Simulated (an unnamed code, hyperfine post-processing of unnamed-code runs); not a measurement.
# Reading the 31P spectrum of Li3MnPCO7

Calculated values: DFT, r2SCAN, plane-wave PAW, default files (PAW set soft_2), collinear spin, scalar-relativistic (unnamed code), contact and point-dipole shifts scaled to 298 K with Θ = 0 K (a pure Curie law); spin-only moments, above the ordering temperature.

```cif
data_structure
_symmetry_space_group_name_H-M 'P 1'
_symmetry_Int_Tables_number 1
_cell_length_a 5.0206
_cell_length_b 6.5809
_cell_length_c 8.6377
_cell_angle_alpha 90.000
_cell_angle_beta 96.548
_cell_angle_gamma 90.000
_cell_volume 283.53
loop_
_atom_site_label
_atom_site_type_symbol
_atom_site_fract_x
_atom_site_fract_y
_atom_site_fract_z
_atom_site_occupancy
Mn1 Mn 0.28192 0.75000 0.65843 1
Mn2 Mn 0.71808 0.25000 0.34157 1
P3 P 0.24011 0.25000 0.59269 1
P4 P 0.75989 0.75000 0.40731 1
O5 O 0.41320 0.75000 0.93878 1
O6 O 0.92808 0.25000 0.57612 1
O7 O 0.08932 0.75000 0.09763 1
O8 O 0.91068 0.25000 0.90237 1
O9 O 0.07192 0.75000 0.42388 1
O10 O 0.65127 0.93435 0.30769 1
O11 O 0.65127 0.56565 0.30769 1
O12 O 0.34873 0.06565 0.69231 1
O13 O 0.66986 0.75000 0.57081 1
O14 O 0.34873 0.43435 0.69231 1
O15 O 0.01116 0.25000 0.16289 1
O16 O 0.33014 0.25000 0.42919 1
O17 O 0.58680 0.25000 0.06122 1
O18 O 0.98884 0.75000 0.83711 1
C19 C 0.16544 0.75000 0.95964 1
C20 C 0.83456 0.25000 0.04036 1
Li21 Li 0.77239 0.47899 0.73187 1
Li22 Li 0.22761 0.52101 0.26813 1
Li23 Li 0.30499 0.25000 0.89647 1
Li24 Li 0.69501 0.75000 0.10353 1
Li25 Li 0.22761 0.97899 0.26813 1
Li26 Li 0.77239 0.02101 0.73187 1
```

31P MAS at 4.7 T (81.1 MHz), 30 kHz, 298 K; contact and dipolar shift alone, no orbital or quadrupolar part; lines under 1.5 % of the strongest are left out. NMR lines, with heights relative to the strongest:

```
position (ppm)  intensity
       15242.1        3.7
       15612.0         18
       15982.0         46
       16352.0        100
       16722.0         89
       17092.0        100
       17462.0         46
       17832.0         17
       18202.0        3.6
```

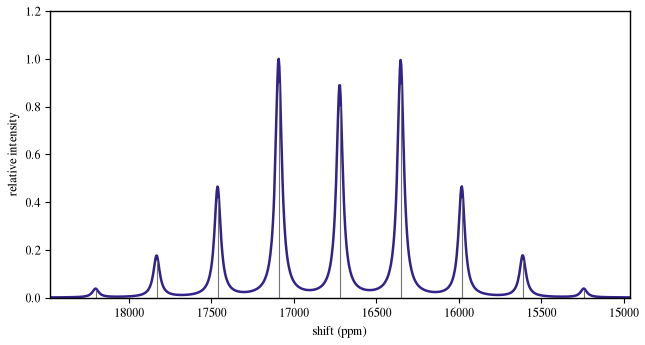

The NMR spectrum, broadened with Lorentzians of width 46 ppm; bars mark the lines.

**Question.** Which lines are isotropic ones rather than spinning sidebands, and which P atoms give them?

Sidebands are spaced by 370 ppm (the spinning rate over the resonance of 81.1 MHz). An isotropic line need not be the tallest: it is the area-weighted centre of its own family of sidebands, and the one that stays put when the rate is changed. Isotropic shifts: 16722 ppm for atom 3 and the 1 atom equivalent to it (4 Mn through links of 117° (1) and 131 to 134° (3)), reduced anisotropy -1125 ppm.

The run (unnamed code, SCF and fields at the nuclei, r2SCAN, spin-polarised, Li3MnPCO7, 26 atoms, k-mesh 5×4×3, cutoff 500 eV) took 1.8 min on 4 threads of Arm Neoverse V1, shared host.

[Logs are printed without paths, hosts, clocks, repeated set-up lines and the standing remarks that a program may print on its own settings, such as how far it seeks lower states.]

[Hosts, paths, dates, database ids (printed as entryN), source tags and the programs' standing remarks are cut or masked in the printed files.]
